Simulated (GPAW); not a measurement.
# The Br K edge of KBr beside the emission into the same level

KBr (space group Pm3̄m, No. 221), a = 4.043 Å. Nearest to the absorbing atom are eight K at 3.50 Å and six Br at 4.04 Å. The Br K edge was computed with LDA in GPAW, from dipole transitions into the empty bands. The core level stays filled, so the final states are those of the ground state. Each line is drawn as a Gaussian of 2.52 eV full width that widens to 3.5 eV at 25 eV.

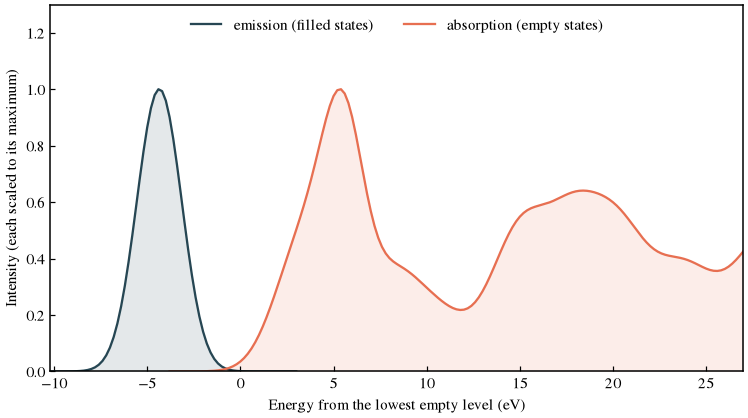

The emission is strongest 4.3 eV below the lowest empty level, the absorption 5.3 eV above it. Between them lies the band gap, 3.5 eV on the mesh used (too small, as usual with LDA). Both parts show the p character at the Br atom: emission that of the filled bands, absorption that of the empty ones. Such bands belong to the neighbours as well. The missing core hole would change the absorption, in the first few eV most of all. This is not the usual form of KBr, which has the space group Fm3̄m.

Wall times of the underlying runs (GPAW, LDA, KBr, 2 atoms, k-mesh 6×6×6, cutoff 430 eV), all on 4 MPI ranks of AMD EPYC 9R14 (Zen 4), shared host:

| run | spectrum's k-mesh | empty bands | wall time |
| --- | --- | --- | --- |
| SCF | – | – | 3.9 s |
| core-level spectrum | 5×5×5 | 43 | 5 s |
